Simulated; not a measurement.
# Single-point calculation, with input and output: C2H9BO

The run: single-point calculation of C2H9BO. Method and program: RKS PBE-D4/STO-3G.

The geometry is a transition state. The reaction was set up to form B1–C7 and O2–H6 and to break B1–O2 and H6–C7 (atoms counted from 1 in the order of the input); sticks are drawn by distance alone. The geometry comes from this level: PBE0-D4/def2-TZVP.

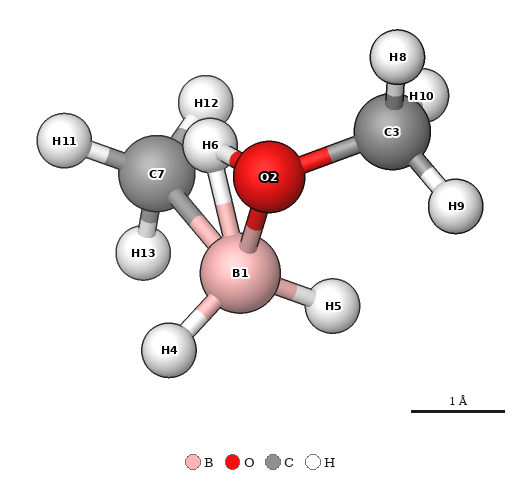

*The structure (ball-and-stick view, seen at a tilt; atoms are numbered from 1 in the order of the input).*

Input file
```yaml
crystal:
  periodic: [false, false, false]
  atoms:
    - {symbol: B, position_ang: [-0.938036, 0.267214, -0.118132]}
    - {symbol: O, position_ang: [-0.035033, -0.114905, 1.097395]}
    - {symbol: C, position_ang: [0.472335, -1.434096, 1.092102]}
    - {symbol: H, position_ang: [-1.824466, 0.994465, 0.227539]}
    - {symbol: H, position_ang: [-1.203439, -0.684032, -0.801026]}
    - {symbol: H, position_ang: [0.407411, 0.598879, 0.176955]}
    - {symbol: C, position_ang: [0.236714, 1.257838, -1.020926]}
    - {symbol: H, position_ang: [1.183698, -1.534475, 1.913466]}
    - {symbol: H, position_ang: [-0.346601, -2.144448, 1.230561]}
    - {symbol: H, position_ang: [0.976005, -1.669707, 0.147633]}
    - {symbol: H, position_ang: [0.536736, 2.234299, -0.633056]}
    - {symbol: H, position_ang: [1.071748, 0.784744, -1.543745]}
    - {symbol: H, position_ang: [-0.536973, 1.444124, -1.768768]}
basis:
  gaussian: {orbitals: STO-3G}
hamiltonian: {xc: pbe, dispersion: d4}
```

Machine: 4 threads of Arm Neoverse V2, 23 GiB of memory available, shared host.

Command:
```bash
dft run in.yaml --threads 4 --pin off --events-out ev --progress --plain --max-ram 9574MiB
```

The program's output
```
Functional definition: PBE
  name "PBE"
  cite "Perdew, Burke & Ernzerhof, Phys. Rev. Lett. 77, 3865 (1996) doi:10.1103/PhysRevLett.77.3865"
  parent pbe
  parameter kappa = 0.804
  parameter beta = 0.06672455060314922
  exchange = pbe_x(kappa = kappa, mu = beta*pi^2/3)
  correlation = pbe_c(beta = beta)
412 factors; integrals over basis functions are off by at most 6.8e-5 eV
mean field evaluation 1: about -4872.9149 eV, gradient 1.1e1 eV
mean field evaluation 2: about -4873.1145 eV, gradient 8.8e0 eV
mean field evaluation 4: about -4873.3598 eV, gradient 3.5e-1 eV
mean field evaluation 8: about -4873.2186 eV, gradient 9.6e-2 eV
mean field -4873.21861702 eV, -179.0874809892 hartree, gradient 5.6e-6 eV, S^2 0.000000; 0 other end points of the search recorded, 0 dependent functions left out
reference -4873.21864099 eV, -179.0874818701 hartree; 17, 17 occupied and 12, 12 virtual orbitals, 412 factors
Total energy: -4873.40770058 eV, -179.0944296819 hartree
```

Results in brief

```json
{"quantity": "outcome", "value": "converged"}
{"quantity": "total energy", "value": "−4873.4077 eV"}
{"quantity": "mean-field energy", "value": "−4873.2186 eV"}
{"quantity": "dispersion energy", "value": "−0.1891 eV"}
{"quantity": "SCF solution under orbital rotations", "value": "stable"}
{"quantity": "peak memory", "value": "0.47 GiB"}
```
